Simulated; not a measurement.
System: BaTiO₃, space group P4mm (No. 99).

Starting cell:
```
CELL_PARAMETERS angstrom
4.09120 0.00000 0.00000
0.00000 4.09120 0.00000
0.00000 0.00000 3.97287
ATOMIC_POSITIONS crystal
Ba 0.50000 0.50000 0.57907
Ti 0.00000 0.00000 0.09305
O 0.00000 0.50000 0.06620
O 0.50000 0.00000 0.06620
O 0.00000 0.00000 0.55547
```

How it was computed, with an electronic-structure code: Born effective charges by linear response at the zone centre, in units of the proton charge, Cartesian axes of the given cell; DFT, r2SCAN, plane waves, PAW. Level: r2SCAN, no spin polarisation.

- periodic directions: 3
- potentials: PAW
- wave cutoff: 500 eV
- k mesh: 6×6×6

Describe the result: the mean Born effective charge of each atom. The cases: Ba; Ti; O 1; O 2; O 3.

The largest in size is that of Ti, 6.66 e, and the charges add up to 0.00 e. O 1 and O 2 are equally anisotropic; for O 1: its diagonal components run from −5.41 to −1.99 e.

```json
{"atom": "Ba", "mean Born effective charge (e)": "2.72", "Born charge xx (e)": "2.692", "Born charge zz (e)": "2.788"}
{"atom": "Ti", "mean Born effective charge (e)": "6.66", "Born charge xx (e)": "6.803", "Born charge zz (e)": "6.377"}
{"atom": "O 1", "mean Born effective charge (e)": "-3.18", "Born charge xx (e)": "-2.147", "Born charge zz (e)": "-1.990"}
{"atom": "O 2", "mean Born effective charge (e)": "-3.18", "Born charge xx (e)": "-5.414", "Born charge zz (e)": "-1.990"}
{"atom": "O 3", "mean Born effective charge (e)": "-3.02", "Born charge xx (e)": "-1.935", "Born charge zz (e)": "-5.185"}
```

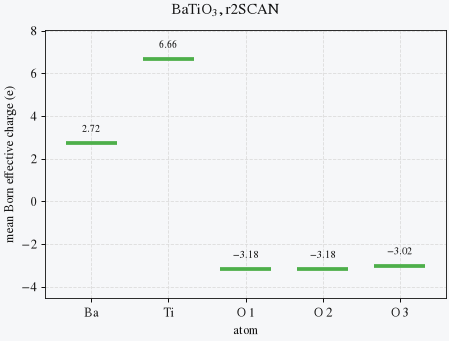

Caveats: empty bands loosely converged; reference bands not vouched for.

Cost: the run behind this (5 atoms in its input) needed 28 s (wall time) on one NVIDIA H100 GPU, with 2 threads of AMD EPYC 7R13 (Zen 3). The host was shared, so the time is rough. The program was a development build.
